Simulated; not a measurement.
# Charge state +2 of V_C (site 1) in SiC (P6_3mc), part 2 of 2

One charge state (+2) of a vacancy in SiC (P6_3mc), run in a cell of 108 host atoms with 1 C taken out.

Plane-wave PAW DFT, r2SCAN; relaxation and single points of a defect supercell at fixed charge in a uniform background.

So far: The structure; Relaxation, r2SCAN.

## (3) Levels and charges at this geometry

Level of this step: plane-wave PAW DFT, r2SCAN; single point of a charged defect supercell on the structure relaxed with r2SCAN; PAW set soft_1.

Defect states can disperse in a cell of this size, so the energy is taken again at a 2×2×2 shifted mesh, on the relaxed structure. This run also reports how far each state near the gap is spread.

The sampling is now a 2×2×2 shifted mesh.

The input, qp2.point/input.yaml:

```yaml
crystal:
  checkpoint: "../qp2.relax.run"
  host: checkpoint
total_charge: 2
basis:
  ecutwfc: 500
  xc_grid: 2
hamiltonian:
  xc: r2scan
  pseudopotentials: { kind: paw, paw: { folder: soft_1 } }
kpoints:
  mp_grid: { grid: [2, 2, 2], shift: [0.5, 0.5, 0.5] }
scf:
  occupations: { method: fermi_dirac, width: 0.01 }
  max_iter: 60
output:
  forces: true
  eigenvalues: true
  charged_corrections:
    epsilon: [7.09, 7.09, 7.35]
    static_epsilon: [10.43, 10.43, 10.95]
    defect_position: [0.555556, 0.444444, 0.541528]
  eigenstates: { localisation: true }
  populations: true
checkpoint:
  read: "../qp2.relax.run"
  write: "../qp2.point.run"
  compress: false
  write_wavefunctions: false
  write_every: 100000
```

Run with:

```sh
> dft run input.yaml --threads 4 --pin off --max-ram 15073MiB --backend cpu --events-out ev --progress --plain --runs-dir out
```

Numbers of over 12 decimals in the logs are rounded to 6 here.

What it wrote:

```text
[...]
crystal.checkpoint: the structure is that of <dir>, a `relax` run, at its step 5: its result, under r2scan at a charge of 2 e; 107 atoms read, 0 with a starting moment; crystal.structure_sha256 for this input is
[...]
Crystal: 107 atoms, lattice volume = 1116.095 Å³
Basis set: ecut = 500 eV, 28399 PW (Γ), exchange–correlation on 144×144×240 points (8 copies of the dense FFT grid, shifted against one another)
Bands: 320, of which v1, the nominal top of the filled ones, is band 213 counted from 1 (212 counted from 0)
Symmetry: 1 space group operations
[...]
k-points: 4 of 8 (time reversal used)
[...]
Stability of the state it starts from, as read at its close in the unpolarized treatment: not read negative (Ritz values of 1 − χ₀K, real part plus size of imaginary part, from 1.0 to 1.8, by its mixing steps under no symmetry)
[...]
SCF iter   6: F=-47897.258811 eV  HF=-47897.258811 eV  |F-HF|=4.10e-9  |Δ(HF+E_count)|=   8.94e-7  Δρ=2.92e-6  dr2=9.92e-8  dr2_τ=8.37e-9  ethr=2.35e-11  ⟨swp⟩=8.5  Hψ=6840  notcnv=0
SCF 1 converged in 6 iterations: F = -47897.258811 eV  dr2 = 9.92e-8
[...]
SCF converged after 6 iterations
Free energy (F): -47897.258811 eV
[...]
Internal energy: -47897.258811 eV  (E = F + TS)
E sigma→0 (E₀):  -47897.258811 eV
Fermi energy:    10.160615 eV
[...]
--- Forces (eV/Å), atoms counted from 1 ---
  atom   1  Si     0.04885427    -0.02773095     0.03766132
  atom   2  Si    -0.04885207     0.04419332     0.01825320
  [... 8 atoms left out ...]
  atom  11  C      0.11342368    -0.01975202     0.08239364
  [... 11 atoms left out ...]
  atom  23  C     -0.10889201    -0.04380390    -0.03687853
  [... 21 atoms left out ...]
  atom  45  C     -0.00783360     0.08928021    -0.03577774
  [... 1 atom left out ...]
  atom  47  C     -0.01786452     0.06847112    -0.01249077
  [... 3 atoms left out ...]
  atom  51  Si     0.01033065     0.00173921     0.13192464
  [... 1 atom left out ...]
  atom  53  Si    -0.02271698     0.04894800    -0.01218883
  [... 3 atoms left out ...]
  atom  57  C     -0.00850922    -0.00274419    -0.05704369
  [... 30 atoms left out ...]
  atom  88  Si     0.11523074    -0.06613459    -0.02687756
  [... 5 atoms left out ...]
  atom  94  C     -0.07040952    -0.03089007    -0.01999186
  [... 5 atoms left out ...]
  atom 100  Si    -0.04076142    -0.00821796    -0.01166808
  [... 7 atoms left out ...]
  max |Σ_I F_I| component: 6.54e-2 eV/Å
[...]
F Makov-Payne    = n/a  (the rows are of the electrons' constant alone; dft place-levels tells what screens the charge)
[...]
--- Band table (eV) ---
[...]
[... further k-points left out ...]
--- Löwdin populations: 107 sites ---
  site symbol       q [e]
     0     Si      2.9180
     1     Si      2.9188
  [... 8 atoms left out ...]
    10      C      4.9451
  [... 11 atoms left out ...]
    22      C      4.9376
  [... 21 atoms left out ...]
    44      C      4.9413
  [... 1 atom left out ...]
    46      C      4.9366
  [... 3 atoms left out ...]
    50     Si      3.0677
  [... 1 atom left out ...]
    52     Si      3.0927
  [... 3 atoms left out ...]
    56      C      4.9414
  [... 30 atoms left out ...]
    87     Si      3.1221
  [... 5 atoms left out ...]
    93      C      4.9365
  [... 5 atoms left out ...]
    99     Si      3.0919
  [... 7 atoms left out ...]
  spilling = 0.010123 (of n_electrons = 426.000000)
```

Run time: 2.7 min. Hardware: 4 threads of Arm Neoverse V2, shared host; peak memory 7.9 GiB; 11 min of CPU time.

The column dr2 measures how far the density is from self-consistency, as an energy; F and HF (Harris–Foulkes) agree once it is small.

Under r2SCAN at a 2×2×2 shifted mesh the largest force component on this structure is 0.21 eV/Å, so it isn't at rest in these settings.

States next to the filling edge at the first k-point, on the run's own zero (eigenstates.tsv). The participation number counts the atoms that a state is spread over, of 107; bands count from 0.

```
spin  band  energy (eV)  occupation  participation  largest share on  share
both   207        8.626        2.00           67.1               C59   0.03
both   208        8.700        2.00           62.8               C58   0.04
both   209        8.795        2.00           68.1              C105   0.03
both   210        8.870        2.00           65.2               C24   0.04
both   211        8.937        2.00           60.1               C71   0.04
both   212        9.076        2.00           59.9               C36   0.03
both   213       10.980        0.00            9.8              Si53   0.21
both   214       11.442        0.00           15.0              Si88   0.14
both   215       11.489        0.00           11.1              Si51   0.24
both   216       12.262        0.00           82.8              Si51   0.03
both   217       12.309        0.00           96.3              Si88   0.03
```

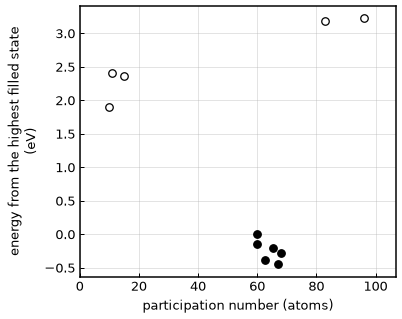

States next to the filling edge at the first k-point: energy against spread. Filled marks are occupied, open marks empty.

Under r2SCAN at the first k-point of a 2×2×2 shifted mesh, the highest filled state is spread over 60 of 107 atoms, and the lowest empty one, 1.90 eV above it, is spread over 10 of 107 atoms.

Löwdin populations of the atoms near the centre, and their excess over far atoms of the same element, which can also hold differences between inequivalent host sites (the log counts sites from 0):

```
 atom  distance from the centre (Å)  electrons  excess
 Si88                          1.97      3.122   0.193
 Si53                          2.01      3.093   0.164
Si100                          2.02      3.092   0.163
 Si51                          2.04      3.068   0.139
  C47                          3.06      4.937  -0.030
  C94                          3.06      4.937  -0.030
  C57                          3.07      4.941  -0.025
  C23                          3.07      4.938  -0.029
```

From the caveats of place-levels on the r2SCAN run of this state at a 2×2×2 shifted mesh, each cut to its opening words:

- charge +2: it parts from the run at its places by a charge that spreads by about 1.7 Å along one vector (1.4 Å or more is wide), by its potential at epsilon [7.09, 7.09, [...]

## (4) Results

```yaml
charge: +2
total_moment: none, the run has no spin polarisation
energy_gained_in_the_first_finished_relaxation_of_this_state_as_set_up: 4.05 eV, from the randomly displaced start
largest_displacement_from_the_ideal_sites: 0.15 Å
atoms_nearest_to_the_centre: Si 1.97, Si 2.01, Si 2.02, Si 2.04, C 3.06, C 3.06, C 3.07, C 3.07, C 3.07, C 3.07, C 3.07, C 3.07, C 3.07, C 3.08 Å
highest_filled_state_at_the_first_k_point: spread over 60 of 107 atoms
lowest_empty_state_at_the_first_k_point: 1.90 eV above it, spread over 10 of 107 atoms
```

At charge +2 the cell relaxes by 4.05 eV from its start (a figure that depends in part on that start) in its first finished relaxation; after the last one (r2SCAN) atoms stand up to 0.15 Å from the ideal sites; at the first k-point the highest filled state is spread over 60 of 107 atoms and the lowest empty one lies 1.90 eV above it. place-levels (r2SCAN) holds charge +2 at 0 μB (lowest) and 2 μB (1.64 eV over the lowest), and puts (+2/+1) at 1.24 eV above the valence top, with a gap of 2.37 eV. The energy fell by 4.047 eV from the randomly displaced start; against the sites as typed, Si51 ends farthest off, by 0.15 Å, once the mean shift is taken out. Against a neutral run at the same places, place-levels reads the difference in charge as wide (1.67 Å where it is widest against the cell, wide from 1.39 Å); the carrier so read can be that of either run. Keep in mind: r2SCAN makes the gap too small and tends to spread out bound carriers; force components of up to 0.21 eV/Å remain in a run at the final settings.

[Logs are printed without paths, hosts, clocks, repeated set-up lines and the standing remarks that a program may print on its own settings, such as how far it seeks lower states.]

[Hosts, paths, dates, database ids (printed as entryN), source tags and the programs' standing remarks are cut or masked in the printed files.]

[A defect's name tells the site on which it was built; relaxed atoms can leave that site.]

[For some hosts the program warned that the k-mesh of the response run may be too coarse for force constants and the static dielectric constant; such warnings are not shown here.]
